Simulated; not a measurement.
AlLiSiNH5: single-point calculation

AlLiSiNH5, computed with RKS B3LYP-D4/def2-TZVPP.

The geometry comes from this level: PBE0-D4/def2-TZVP.

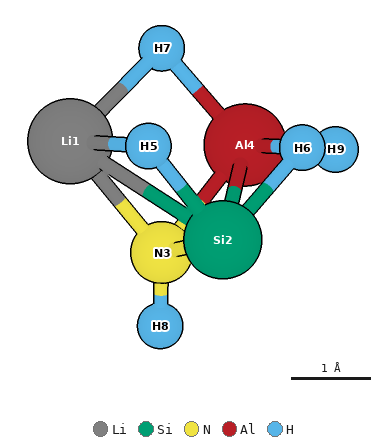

**Figure 1.** The structure (ball-and-stick view, seen at a tilt; atoms are numbered from 1 in the order of the input). Sticks mark near contacts.

## Input file
```yaml
crystal:
  periodic: [false, false, false]
  atoms:
    - {symbol: Li, position_ang: [1.364714, -0.289451, -1.108654]}
    - {symbol: Si, position_ang: [-0.633983, 1.319224, -0.696286]}
    - {symbol: N, position_ang: [-0.497902, -0.499585, -0.791896]}
    - {symbol: Al, position_ang: [0.027879, -0.534117, 0.981113]}
    - {symbol: H, position_ang: [0.918780, 1.518205, -0.942036]}
    - {symbol: H, position_ang: [-0.243910, 1.247315, 0.930533]}
    - {symbol: H, position_ang: [1.645563, -0.677031, 0.785188]}
    - {symbol: H, position_ang: [-1.308589, -0.962873, -1.169781]}
    - {symbol: H, position_ang: [-0.735181, -1.132697, 2.224643]}
basis:
  gaussian: {orbitals: def2-TZVPP}
hamiltonian: {xc: {name: B3LYP}, dispersion: d4}
```

Run on 2 threads of Arm Neoverse V1, 23 GiB of memory available, shared host.

Command:
```bash
dft run in.yaml --threads 2 --pin off --events-out ev --progress --plain --max-ram 4352MiB
```

## Log
```
Functional definition: B3LYP
  name "B3LYP"
  cite "Stephens, Devlin, Chabalowski & Frisch, J. Phys. Chem. 98, 11623 (1994) doi:10.1021/j100096a001"
  cite "Becke, Phys. Rev. A 38, 3098 (1988) doi:10.1103/PhysRevA.38.3098"
  cite "Lee, Yang & Parr, Phys. Rev. B 37, 785 (1988) doi:10.1103/PhysRevB.37.785"
  cite "Vosko, Wilk & Nusair, Can. J. Phys. 58, 1200 (1980) doi:10.1139/p80-159"
  parameter a0 = 0.2
  parameter ax = 0.72
  parameter ac = 0.81
  exchange = (1 - a0 - ax)*slater_x + ax*b88_x + a0*exact_x
  correlation = (1 - ac)*vwn_rpa_c + ac*lyp_c
1179 factors; their error is unknown
mean field evaluation 1: about -16243.4196 eV, gradient 7.5e1 eV
mean field evaluation 2: about -16195.1616 eV, gradient 1.4e2 eV
mean field evaluation 4: about -16254.6333 eV, gradient 6.4e0 eV
mean field evaluation 8: about -16254.7550 eV, gradient 7.3e-2 eV
mean field evaluation 16: about -16254.7723 eV, gradient 5.9e-5 eV
mean field -16254.77226197 eV, -597.3518627469 hartree, gradient 5.9e-5 eV, S^2 0.000000; 0 other end points of the search recorded, 0 dependent functions left out
reference -16254.77254982 eV, -597.3518733253 hartree; 21, 21 occupied and 183, 183 virtual orbitals, 1179 factors
Total energy: -16255.09719319 eV, -597.3638037490 hartree
```

## Summary

```tsv
quantity	value
outcome	converged
total energy	−16255.0972 eV
mean-field energy	−16254.7725 eV
dispersion energy	−0.3246 eV
SCF solution under orbital rotations	stable
wall time	3.6 s (CPU time 6.9 s)
peak memory	0.35 GiB
```
